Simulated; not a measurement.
# TiSi: single points about a listed cell

How do energy, forces, pressure and gap of TiSi change under further strains and shifts, distortions that keep the symmetry, other functionals? Each case is one self-consistent run.

Method: DFT PBE, scalar-relativistic, plane waves, PAW.

### Step 1. The system as given

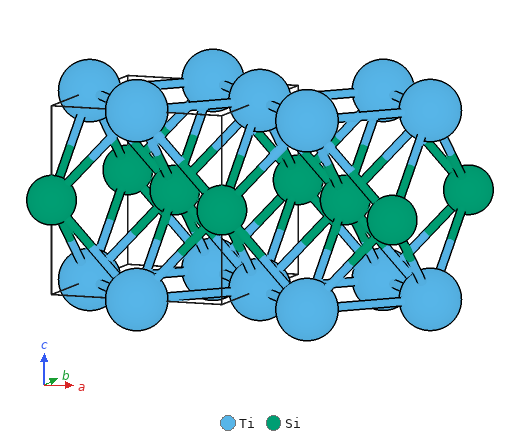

Start, viewed slightly off an axis; titanium blue, silicon teal. 2×1×1 cells are drawn. Atoms on the faces are drawn again on the opposite ones. The cell drawn here is the conventional one.

As a file:

```
CELL_PARAMETERS angstrom
1.81618 -2.11762 0.00000
1.81618 2.11762 0.00000
0.00000 0.00000 3.80393
ATOMIC_POSITIONS crystal
Ti 0.50000 0.50000 0.00000
Si 0.00000 0.00000 0.50000
```

The structure comes from the Materials Project (structure only).

### Step 2. A distortion of lower symmetry

What differs from the listed cell: strain xx, yy, zz, yz, xz, xy = +0.3, +2.6, +7.4, +3.1, +0.0, +0.0 %.

File input.yaml:

```yaml
crystal:
  lattice:
    - [1.8208092539, -2.1718775269, -0.066091045]
    - [1.8208092539, 2.1718775269, 0.066091045]
    - [0.0, 0.1187207801, 4.0857294307]
  atoms:
    - { symbol: Ti, position: [0.5, 0.5, 0.0] }
    - { symbol: Si, position: [0.0, 0.0, 0.5] }
basis:
  ecutwfc: 420
kpoints:
  mp_grid: { grid: [16, 16, 12] }
hamiltonian:
  xc: pbe
scf:
  occupations: { method: gaussian, width: 0.1 }
output:
  forces: true
  stress: true
  eigenvalues: true
  populations: true
```

On the command line:

```bash
dft run input.yaml --threads 1 --pin off --max-ram 1331MiB --backend cpu --events-out ev --progress --plain --runs-dir out
```

Standard output, cut to the lines that bear on the results:

```text
Warning: RAYON_NUM_THREADS=1 ignored (pool sized by the plan → 1); use --threads N
[...]
Pseudopotentials: kind: paw
Pseudopotential: Ti, paw, valence charge 12, recommended cutoff 420 eV (normal), Ti.paw
Pseudopotential: Si, paw, valence charge 4, recommended cutoff 420 eV (normal), Si.paw
Functional definition: PBE
[...]
Crystal: 2 atoms, lattice volume = 32.286 Å³
Basis set: ecut = 420 eV, 631 PW (Γ), exchange–correlation on 40×40×60 points (8 copies of the dense FFT grid, shifted against one another)
Bands: 12, of which v1, the nominal top of the filled ones, is band 8 counted from 1 (7 counted from 0)
Symmetry: 4 space group operations
Space group: C2/m (ITA 12), of the structure as read, at distance tolerance 3.2e-5 Å
k-points: 826 of 3072
[...]
SCF iter   1: F=—  HF=-3136.403962 eV  |F-HF|=—  |Δ(HF+E_count)|=         —  Δρ=5.81e-3  dr2=1.15e-2  ethr=1.77e-3  ⟨swp⟩=5.0  Hψ=52997  notcnv=0
[...]
SCF iter   6: F=-3136.401426 eV  HF=-3136.401426 eV  |F-HF|=2.32e-9  |Δ(HF+E_count)|=   2.57e-8  Δρ=4.35e-6  dr2=2.37e-9  ethr=6.25e-10  ⟨swp⟩=4.7  Hψ=39160  notcnv=0
[...]
SCF converged after 6 iterations
Free energy (F): -3136.401426 eV
[...]
E sigma→0 (E₀):  -3136.398800 eV
Entropy (-TS):   -0.005251 eV (-2.625 meV/atom)
Fermi energy:    11.910035 eV
[...]
--- Forces (eV/Å), atoms counted from 1 ---
  atom   1  Ti     0.00000000     0.00000000     0.00000000
  atom   2  Si    -0.00000000     0.00000000     0.00000000
[...]
--- Stress (GPa, compression-positive) ---
       -8.577088      -0.000000       0.000000
       -0.000000      -8.548826       0.480279
        0.000000       0.480280     -16.221531
  P = ⅓ Tr σ = -11.1158 GPa (-111.158 kbar)
--- Band table (eV; the first three rows and the last of 826) ---
  k-point 0: bands = ["-44.9557", "-21.3647", "-20.9737", "-20.8626", "0.6769", "9.5953", "9.7168", "11.0219", "13.4874", "14.1009", "14.5966", "16.8962"]
[...]
--- Löwdin populations: 2 sites ---
  site symbol       q [e]
     0     Ti     11.5441
     1     Si      4.3227
  spilling = 0.008323 (of n_electrons = 16.000000)
```

Run time: 58 s. Hardware: 1 thread of an x86-64 CPU, shared host; peak memory 0.58 GiB.

Per atom:

```csv
atom,Löwdin electrons
Ti1,11.54
Si2,4.32
```

### Step 3. Functional and cell changed: r2SCAN

Against the listed cell: strain xx, yy, zz, yz, xz, xy = -2.0, -2.0, -2.0, +0.0, +0.0, +0.0 %.

File input.yaml:

```yaml
crystal:
  lattice:
    - [1.7792551013, -2.0745727041, 0.0]
    - [1.7792551013, 2.0745727041, 0.0]
    - [0.0, 0.0, 3.7266000218]
  atoms:
    - { symbol: Ti, position: [0.5, 0.5, 0.0] }
    - { symbol: Si, position: [0.0, 0.0, 0.5] }
basis:
  ecutwfc: 500
kpoints:
  mp_grid: { grid: [16, 16, 12] }
hamiltonian:
  xc: r2scan
scf:
  occupations: { method: gaussian, width: 0.1 }
output:
  forces: true
  stress: true
  eigenvalues: true
  populations: true
```

On the command line:

```bash
dft run input.yaml --threads 1 --pin off --max-ram 1331MiB --backend cpu --events-out ev --progress --plain --runs-dir out
```

Standard output, cut to the lines that bear on the results:

```text
Warning: RAYON_NUM_THREADS=1 ignored (pool sized by the plan → 1); use --threads N
[...]
[... 1 set-up line as earlier in the session ...]
Pseudopotential: Ti, paw, valence charge 12, recommended cutoff 500 eV (meta_gga), Ti.paw
Pseudopotential: Si, paw, valence charge 4, recommended cutoff 500 eV (meta_gga), Si.paw
Functional definition: r2SCAN
[...]
Crystal: 2 atoms, lattice volume = 27.511 Å³
Basis set: ecut = 500 eV, 693 PW (Γ), exchange–correlation on 80×80×120 points (64 copies of the dense FFT grid, shifted against one another)
Bands: 12, of which v1, the nominal top of the filled ones, is band 8 counted from 1 (7 counted from 0)
Symmetry: 8 space group operations
Space group: Cmmm (ITA 65), of the structure as read, at distance tolerance 3.0e-5 Å
k-points: 511 of 3072
[...]
SCF converged after 7 iterations
Free energy (F): -3144.478910 eV
[...]
E sigma→0 (E₀):  -3144.476069 eV
Entropy (-TS):   -0.005683 eV (-2.841 meV/atom)
Fermi energy:    14.398782 eV
[...]
--- Forces (eV/Å), atoms counted from 1 ---
  atom   1  Ti    -0.00000000     0.00000000     0.00000000
  atom   2  Si     0.00000000     0.00000000     0.00000000
[...]
--- Stress (GPa, compression-positive) ---
        8.159306       0.000000       0.000000
        0.000000       4.899452       0.000000
        0.000000       0.000000       9.682813
  P = ⅓ Tr σ = 7.5805 GPa (75.805 kbar)
--- Band table (eV; the first three rows and the last of 511) ---
  k-point 0: bands = ["-44.5456", "-19.9264", "-19.4369", "-19.3158", "1.5518", "11.6693", "12.5088", "12.9902", "16.3135", "17.1657", "17.8482", "20.2720"]
[...]
--- Löwdin populations: 2 sites ---
  site symbol       q [e]
     0     Ti     11.6143
     1     Si      4.2404
  spilling = 0.009087 (of n_electrons = 16.000000)
```

Wall time 61 s (1 thread of an x86-64 CPU, shared host); peak memory 0.55 GiB.

Site by site:

```csv
atom,Löwdin electrons
Ti1,11.61
Si2,4.24
```

### Step 4. A distortion that keeps the symmetry

What differs from the listed cell: strain xx, yy, zz, yz, xz, xy = -2.2, +1.7, -0.1, +0.0, +0.0, +0.0 %.

File input.yaml:

```yaml
crystal:
  lattice:
    - [1.7757680395, -2.1527342059, 0.0]
    - [1.7757680395, 2.1527342059, 0.0]
    - [0.0, 0.0, 3.7998637906]
  atoms:
    - { symbol: Ti, position: [0.5, 0.5, 0.0] }
    - { symbol: Si, position: [0.0, 0.0, 0.5] }
basis:
  ecutwfc: 420
kpoints:
  mp_grid: { grid: [16, 16, 12] }
hamiltonian:
  xc: pbe
scf:
  occupations: { method: gaussian, width: 0.1 }
output:
  forces: true
  stress: true
  eigenvalues: true
  populations: true
```

On the command line:

```bash
dft run input.yaml --threads 1 --pin off --max-ram 1331MiB --backend cpu --events-out ev --progress --plain --runs-dir out
```

Standard output, cut to the lines that bear on the results:

```text
Warning: RAYON_NUM_THREADS=1 ignored (pool sized by the plan → 1); use --threads N
[...]
[... 4 set-up lines as earlier in the session ...]
[...]
Crystal: 2 atoms, lattice volume = 29.052 Å³
Basis set: ecut = 420 eV, 579 PW (Γ), exchange–correlation on 40×40×54 points (8 copies of the dense FFT grid, shifted against one another)
Bands: 12, of which v1, the nominal top of the filled ones, is band 8 counted from 1 (7 counted from 0)
[... 1 set-up line as earlier in the session ...]
Space group: Cmmm (ITA 65), of the structure as read, at distance tolerance 3.1e-5 Å
k-points: 511 of 3072
[...]
SCF iter   1: F=—  HF=-3136.532945 eV  |F-HF|=—  |Δ(HF+E_count)|=         —  Δρ=4.31e-3  dr2=4.40e-3  ethr=1.77e-3  ⟨swp⟩=5.0  Hψ=32667  notcnv=0
[...]
SCF converged after 6 iterations
Free energy (F): -3136.531850 eV
[...]
E sigma→0 (E₀):  -3136.528407 eV
Entropy (-TS):   -0.006887 eV (-3.443 meV/atom)
Fermi energy:    13.408575 eV
[...]
--- Forces (eV/Å), atoms counted from 1 ---
  atom   1  Ti     0.00000000     0.00000000     0.00000000
  atom   2  Si     0.00000000     0.00000000     0.00000000
[...]
--- Stress (GPa, compression-positive) ---
        3.894513       0.000000       0.000000
        0.000000      -0.880763       0.000000
        0.000000       0.000000       2.007017
  P = ⅓ Tr σ = 1.6736 GPa (16.736 kbar)
--- Band table (eV; the first three rows and the last of 511) ---
  k-point 0: bands = ["-43.1952", "-19.6139", "-19.2068", "-19.0884", "1.7188", "11.0465", "11.7942", "12.4331", "15.0722", "15.8925", "16.2248", "18.7042"]
[...]
--- Löwdin populations: 2 sites ---
  site symbol       q [e]
     0     Ti     11.5980
     1     Si      4.2677
  spilling = 0.008394 (of n_electrons = 16.000000)
```

Wall time 32 s (1 thread of an x86-64 CPU, shared host); peak memory 0.46 GiB.

Site by site:

```csv
atom,Löwdin electrons
Ti1,11.60
Si2,4.27
```

### Step 5. A distortion of lower symmetry

Against the listed cell: strain xx, yy, zz, yz, xz, xy = +3.4, +5.1, +3.7, +0.0, +0.0, +0.1 %; atoms moved by 0.06 Å root mean square, at most 0.06 Å.

File input.yaml:

```yaml
crystal:
  lattice:
    - [1.8762885882, -2.2235495917, 0.0]
    - [1.8801850163, 2.2268913592, 0.0]
    - [0.0, 0.0, 3.9464293676]
  atoms:
    - { symbol: Ti, position: [0.5, 0.5, -0.0157731443] }
    - { symbol: Si, position: [0.0, 0.0, 0.5157731443] }
basis:
  ecutwfc: 420
kpoints:
  mp_grid: { grid: [12, 12, 10] }
hamiltonian:
  xc: pbe
scf:
  occupations: { method: gaussian, width: 0.1 }
output:
  forces: true
  stress: true
  eigenvalues: true
```

On the command line:

```bash
dft run input.yaml --threads 1 --pin off --max-ram 1331MiB --backend cpu --events-out ev --progress --plain --runs-dir out
```

Standard output, cut to the lines that bear on the results:

```text
Warning: RAYON_NUM_THREADS=1 ignored (pool sized by the plan → 1); use --threads N
[...]
[... 4 set-up lines as earlier in the session ...]
[...]
Crystal: 2 atoms, lattice volume = 32.988 Å³
Basis set: ecut = 420 eV, 621 PW (Γ), exchange–correlation on 40×40×54 points (8 copies of the dense FFT grid, shifted against one another)
Bands: 12, of which v1, the nominal top of the filled ones, is band 8 counted from 1 (7 counted from 0)
Symmetry: 2 space group operations
Space group: P2 (ITA 3), of the structure as read, at distance tolerance 3.2e-5 Å
k-points: 444 of 1440 (time reversal used)
[...]
SCF iter   1: F=—  HF=-3136.348448 eV  |F-HF|=—  |Δ(HF+E_count)|=         —  Δρ=4.83e-3  dr2=9.33e-3  ethr=1.77e-3  ⟨swp⟩=5.0  Hψ=28678  notcnv=0
[...]
SCF iter   6: F=-3136.346635 eV  HF=-3136.346635 eV  |F-HF|=3.14e-9  |Δ(HF+E_count)|=   9.16e-9  Δρ=1.06e-5  dr2=2.04e-8  ethr=6.25e-10  ⟨swp⟩=5.0  Hψ=23574  notcnv=0
[...]
SCF converged after 6 iterations
Free energy (F): -3136.346635 eV
[...]
E sigma→0 (E₀):  -3136.343847 eV
Entropy (-TS):   -0.005576 eV (-2.788 meV/atom)
Fermi energy:    11.569518 eV
[...]
--- Forces (eV/Å), atoms counted from 1 ---
  atom   1  Ti     0.00000000     0.00000000     0.61099036
  atom   2  Si    -0.00000000     0.00000000    -0.61103401
[...]
--- Stress (GPa, compression-positive) ---
      -11.648033      -0.098334      -0.000000
       -0.098333     -10.487994      -0.000000
       -0.000000      -0.000000     -12.915092
  P = ⅓ Tr σ = -11.6837 GPa (-116.837 kbar)
--- Band table (eV; the first three rows and the last of 444) ---
  k-point 0: bands = ["-45.3607", "-21.7437", "-21.4246", "-21.3438", "0.5935", "9.3382", "10.1664", "10.6583", "12.9366", "13.5944", "13.9957", "16.1141"]
[...]
```

Run time: 37 s. Hardware: 1 thread of an x86-64 CPU, shared host; peak memory 0.52 GiB.

### Step 6. A distortion that keeps the symmetry

What differs from the listed cell: strain xx, yy, zz, yz, xz, xy = -3.0, +0.6, -7.2, +0.0, +0.0, +0.0 %.

File input.yaml:

```yaml
crystal:
  lattice:
    - [1.7621285427, -2.1298426905, 0.0]
    - [1.7621285427, 2.1298426905, 0.0]
    - [0.0, 0.0, 3.5300887913]
  atoms:
    - { symbol: Ti, position: [0.5, 0.5, 0.0] }
    - { symbol: Si, position: [0.0, 0.0, 0.5] }
basis:
  ecutwfc: 420
kpoints:
  mp_grid: { grid: [16, 16, 12] }
hamiltonian:
  xc: pbe
scf:
  occupations: { method: gaussian, width: 0.1 }
output:
  forces: true
  stress: true
  eigenvalues: true
  populations: true
```

On the command line:

```bash
dft run input.yaml --threads 1 --pin off --max-ram 1331MiB --backend cpu --events-out ev --progress --plain --runs-dir out
```

Standard output, cut to the lines that bear on the results:

```text
Warning: RAYON_NUM_THREADS=1 ignored (pool sized by the plan → 1); use --threads N
[...]
[... 4 set-up lines as earlier in the session ...]
[...]
Crystal: 2 atoms, lattice volume = 26.497 Å³
Basis set: ecut = 420 eV, 521 PW (Γ), exchange–correlation on 40×40×48 points (8 copies of the dense FFT grid, shifted against one another)
Bands: 12, of which v1, the nominal top of the filled ones, is band 8 counted from 1 (7 counted from 0)
[... 2 set-up lines as earlier in the session ...]
k-points: 511 of 3072
[...]
SCF iter   1: F=—  HF=-3136.336685 eV  |F-HF|=—  |Δ(HF+E_count)|=         —  Δρ=3.87e-3  dr2=2.57e-3  ethr=1.77e-3  ⟨swp⟩=5.0  Hψ=32547  notcnv=0
[...]
SCF iter   6: F=-3136.336090 eV  HF=-3136.336090 eV  |F-HF|=2.18e-11  |Δ(HF+E_count)|=  5.77e-10  Δρ=2.89e-6  dr2=1.41e-9  ethr=2.31e-10  ⟨swp⟩=1.6  Hψ=18970  notcnv=0
[...]
SCF converged after 6 iterations
Free energy (F): -3136.336090 eV
[...]
E sigma→0 (E₀):  -3136.332568 eV
Entropy (-TS):   -0.007045 eV (-3.522 meV/atom)
Fermi energy:    14.834188 eV
[...]
--- Forces (eV/Å), atoms counted from 1 ---
  atom   1  Ti     0.00000000     0.00000000     0.00000000
  atom   2  Si    -0.00000000     0.00000000     0.00000000
[...]
--- Stress (GPa, compression-positive) ---
       19.984502       0.000000       0.000000
        0.000000      10.873308       0.000000
        0.000000       0.000000      26.706930
  P = ⅓ Tr σ = 19.1882 GPa (191.882 kbar)
--- Band table (eV; the first three rows and the last of 511) ---
  k-point 0: bands = ["-41.5308", "-17.9481", "-17.5579", "-17.4294", "2.7634", "12.3876", "13.6429", "14.0948", "16.5577", "17.5320", "17.7432", "20.1392"]
[...]
--- Löwdin populations: 2 sites ---
  site symbol       q [e]
     0     Ti     11.6604
     1     Si      4.2052
  spilling = 0.008402 (of n_electrons = 16.000000)
```

It took 29 s on 1 thread of an x86-64 CPU, shared host; peak memory 0.45 GiB.

Per atom:

```csv
atom,Löwdin electrons
Ti1,11.66
Si2,4.21
```

### Step 7. A change within the space group

Against the listed cell: strain xx, yy, zz, yz, xz, xy = +8.2, +2.1, +2.2, +0.0, +0.0, +0.0 %.

Changes to input.yaml since step 6:

```diff
@@ -2,5 +2,5 @@
   lattice:
-    - [1.7621285427, -2.1298426905, 0.0]
-    - [1.7621285427, 2.1298426905, 0.0]
-    - [0.0, 0.0, 3.5300887913]
+    - [1.9647231986, -2.1627717437, 0.0]
+    - [1.9647231986, 2.1627717437, 0.0]
+    - [0.0, 0.0, 3.8886095708]
   atoms:
@@ -20,2 +20 @@
   eigenvalues: true
-  populations: true
```

On the command line:

```bash
dft run input.yaml --threads 1 --pin off --max-ram 1331MiB --backend cpu --events-out ev --progress --plain --runs-dir out
```

Standard output, cut to the lines that bear on the results:

```text
Warning: RAYON_NUM_THREADS=1 ignored (pool sized by the plan → 1); use --threads N
[...]
[... 4 set-up lines as earlier in the session ...]
[...]
Crystal: 2 atoms, lattice volume = 33.047 Å³
Basis set: ecut = 420 eV, 649 PW (Γ), exchange–correlation on 40×40×54 points (8 copies of the dense FFT grid, shifted against one another)
Bands: 12, of which v1, the nominal top of the filled ones, is band 8 counted from 1 (7 counted from 0)
[... 1 set-up line as earlier in the session ...]
Space group: Cmmm (ITA 65), of the structure as read, at distance tolerance 3.2e-5 Å
k-points: 511 of 3072
[...]
SCF iter   1: F=—  HF=-3136.356127 eV  |F-HF|=—  |Δ(HF+E_count)|=         —  Δρ=4.11e-3  dr2=6.29e-3  ethr=1.77e-3  ⟨swp⟩=5.0  Hψ=32800  notcnv=0
[...]
the search or the solves at the SCF's close seem to have found levels that the self-consistency loop had missed (the run counts 1). By its estimate they hold under 1e-12 electrons; where the run keeps them, the occupations were computed again with them
[...]
SCF converged after 6 iterations
Free energy (F): -3136.355096 eV
[...]
E sigma→0 (E₀):  -3136.351564 eV
Entropy (-TS):   -0.007065 eV (-3.533 meV/atom)
Fermi energy:    11.625486 eV
[...]
--- Forces (eV/Å), atoms counted from 1 ---
  atom   1  Ti     0.00000000     0.00000000     0.00000000
  atom   2  Si    -0.00000000     0.00000000     0.00000000
[...]
--- Stress (GPa, compression-positive) ---
      -15.396393       0.000000       0.000000
        0.000000     -11.038956       0.000000
        0.000000       0.000000     -12.141482
  P = ⅓ Tr σ = -12.8589 GPa (-128.589 kbar)
--- Band table (eV; the first three rows and the last of 511) ---
  k-point 0: bands = ["-45.3722", "-21.7446", "-21.4323", "-21.3778", "0.5934", "9.5757", "10.1678", "10.5248", "13.0783", "13.4576", "14.1556", "15.8933"]
[...]
```

Run time: 34 s. Hardware: 1 thread of an x86-64 CPU, shared host; peak memory 0.49 GiB.

### Step 8. Summary of results

```
step                                  case  energy (meV/atom)  pressure (GPa)  largest force (eV/Å)  gap on the mesh (eV)
   2        a distortion of lower symmetry               +0.0           -11.1                  0.00                  0.00
   3   functional and cell changed: r2SCAN                n/a             7.6                  0.00                  0.00
   4  a distortion that keeps the symmetry              -64.8             1.7                  0.00                  0.00
   5        a distortion of lower symmetry             +27.5*           -11.7                  0.61                  0.00
   6  a distortion that keeps the symmetry              +33.1            19.2                  0.00                  0.00
   7       a change within the space group              +23.6           -12.9                  0.00                  0.00
```

Energies are counted from step 2, with the smearing taken to zero; a star marks another k mesh, which can shift energies by itself, so starred rows don't rank against the others. Other atoms or functionals have another zero of energy (n/a). A gap of 0.00 means none on the mesh at this level.

What this shows: Among the distorted cells of the listed formula and level the largest force, 0.61 eV/Å, comes in step 5, shared by 2 atoms. The pressure is 19.2 GPa in the smallest cell and -12.9 GPa in the largest; between them shape and moved atoms count too. The distorted cells of the listed formula and level show no gap on the mesh.
